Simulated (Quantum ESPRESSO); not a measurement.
# Neighbours in HgPd, shell by shell

HgPd in the tetragonal space group P4/mmm; a = 2.982 Å and c = 3.690 Å. The picture shows the structure after relaxing cell and atoms with PBEsol with D3(BJ) dispersion in Quantum ESPRESSO.

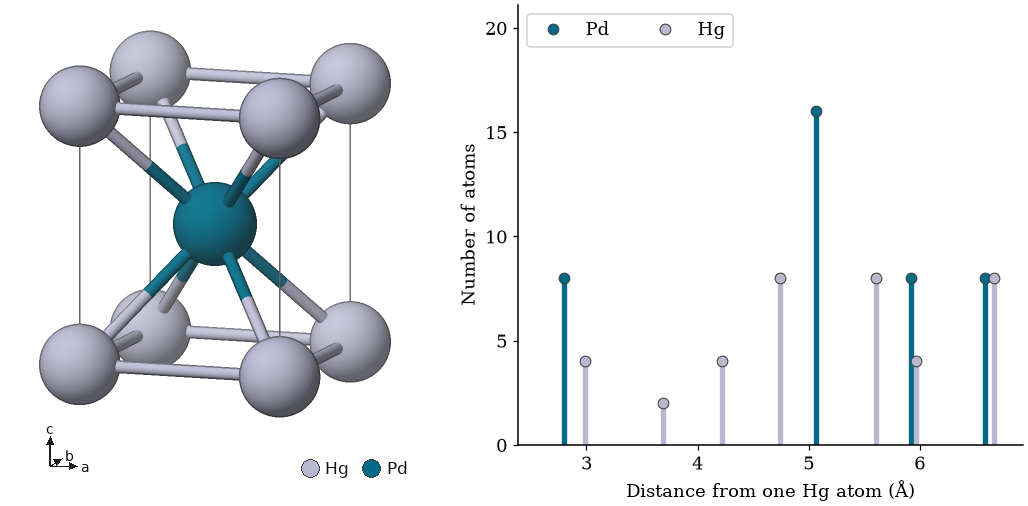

Counting outward from one Hg, the atoms come in shells: 8 Pd at 2.80 Å, 4 Hg at 2.98 Å, 2 Hg at 3.69 Å and 4 Hg at 4.22 Å. A pair distribution function has its peaks at these distances, each broadened by the atoms' motion. The nearest other Hg atoms lie 2.98 Å away, 1.06 times as far as the first shell.

| distance (Å) | element | atoms |
| --- | --- | --- |
| 2.802 | Pd | 8 |
| 2.982 | Hg | 4 |
| 3.690 | Hg | 2 |
| 4.218 | Hg | 4 |
| 4.744 | Hg | 8 |
| 5.063 | Pd | 16 |
| 5.604 | Hg | 8 |
| 5.923 | Pd | 8 |
| 5.964 | Hg | 4 |
| 6.590 | Pd | 8 |
| 6.668 | Hg | 8 |

The relaxed cell's volume is 3.2 % smaller than the measured one.

The run (Quantum ESPRESSO's pw.x, cell relaxation, PBEsol-D3(BJ), HgPd, 2 atoms, k-mesh 11×11×9, cutoff 544.2 eV) took 58 s on 4 MPI ranks of Arm Neoverse V1, shared host.

[This study's Quantum ESPRESSO runs used version 7.5.]
